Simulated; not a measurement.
## Run report: C$_{2}$H$_{5}$BN (charge −1), single-point calculation

- system: C$_{2}$H$_{5}$BN, charge −1, SMILES BC([CH2-])=N
- method: RKS wB97M-V/def2-TZVPPD

The geometry is a minimum found at another level. The geometry comes from this level: PBE0-D4/def2-TZVPD.

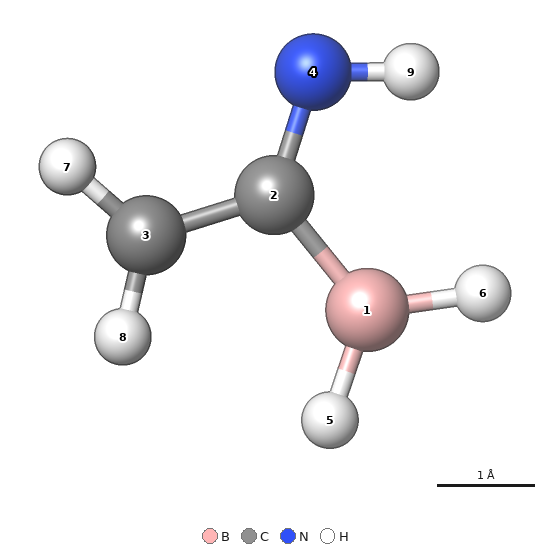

Fig. 1: The structure as given in the input (ball-and-stick view, seen on its broad side; atoms are numbered from 1 in the order of the input). Bond lengths as drawn: B–C 1.54 Å, B–H 1.21 Å, C–C 1.40 Å, C–H 1.08 to 1.09 Å, C–N 1.34 Å and H–N 1.02 Å.

**Input**
```yaml
crystal:
  periodic: [false, false, false]
  atoms:
    - {symbol: B, position_ang: [0.006653, 1.092261, -0.535609]}
    - {symbol: C, position_ang: [-0.181700, -0.183535, 0.309235]}
    - {symbol: C, position_ang: [0.617790, -1.236220, -0.152888]}
    - {symbol: N, position_ang: [-1.014772, -0.257479, 1.356255]}
    - {symbol: H, position_ang: [0.764774, 1.134551, -1.476333]}
    - {symbol: H, position_ang: [-0.607615, 2.108333, -0.280516]}
    - {symbol: H, position_ang: [0.611612, -2.214763, 0.327335]}
    - {symbol: H, position_ang: [1.265886, -1.094216, -1.008678]}
    - {symbol: H, position_ang: [-1.462647, 0.651058, 1.461198]}
basis:
  gaussian: {orbitals: "def2-TZVPPD.json"}
total_charge: -1
hamiltonian: {xc: {name: wB97M-V}}
```

Launched with:
```bash
dft run in.yaml --threads 2 --pin off --events-out ev --progress --plain --max-ram 4352MiB
```

**Output**
```
Functional definition: wB97M-V
  name "wB97M-V"
  cite "Mardirossian & Head-Gordon, J. Chem. Phys. 144, 214110 (2016) doi:10.1063/1.4952647"
  cite "Becke, J. Chem. Phys. 107, 8554 (1997) doi:10.1063/1.475007"
  cite "Vydrov & Van Voorhis, J. Chem. Phys. 133, 244103 (2010) doi:10.1063/1.3521275"
  # Of w^i u^j: cxij and so on, Table III.
  parameter omega = 0.3/bohr
  parameter cx = 0.15
  parameter cx01 = 1.007
  parameter cx10 = 0.259
  parameter css00 = 0.443
  parameter css04 = -1.437
  parameter css10 = -4.535
  parameter css20 = -3.390
  parameter css43 = 4.278
  parameter cos00 = 1.000
  parameter cos10 = 1.358
  parameter cos20 = 2.924
  parameter cos21 = -8.812
  parameter cos60 = -1.390
  parameter cos61 = 9.142
  parameter b = 6.0
  parameter c = 0.01
  gx(w, u) = 1 - cx + cx01*u + cx10*w
  gss(w, u) = css00 + css04*u^4 + css10*w + css20*w^2 + css43*w^4*u^3
  gos(w, u) = cos00 + cos10*w + (cos20 + cos21*u)*w^2 + (cos60 + cos61*u)*w^6
  exchange = spin_sum(e_x_unif_sr(omega)*gx(b97_w, b97_u_x)) + cx*exact_x_sr(omega) + exact_x_lr(omega)
  correlation = spin_sum(e_c_pw_mod_same_spin*gss(b97_w, b97_u_same))
      + integral(e_c_pw_mod_opposite_spin*gos(b97_w_opposite, b97_u_opposite)) + vv10(b, c)
987 factors; their error is unknown
324 factors; integrals over basis functions are off by at most 1.9e-5 eV
mean field evaluation 1: about -4317.4742 eV, gradient 3.2e1 eV
mean field evaluation 2: about -4317.7245 eV, gradient 3.3e1 eV
mean field evaluation 4: about -4319.9289 eV, gradient 2.6e0 eV
mean field evaluation 8: about -4319.9477 eV, gradient 4.1e-2 eV
mean field evaluation 16: about -4319.9332 eV, gradient 3.6e-4 eV
mean field -4319.93317508 eV, -158.7546160284 hartree, gradient 7.6e-5 eV, S^2 0.000000; 0 other end points of the search recorded, 0 dependent functions left out
reference -4319.93323878 eV, -158.7546183692 hartree; 15, 15 occupied and 218, 218 virtual orbitals, 987 factors
Total energy: -4319.93323878 eV, -158.7546183692 hartree
```

**Key numbers**

| quantity | value |
| --- | --- |
| outcome | converged |
| total energy | −4319.9332 eV |
| SCF solution under orbital rotations | stable |
| hardware | 2 threads of Arm Neoverse V1, 23 GiB of memory available, shared host |
| wall time | 16 s (CPU time 28 s) |
| peak memory | 0.64 GiB |
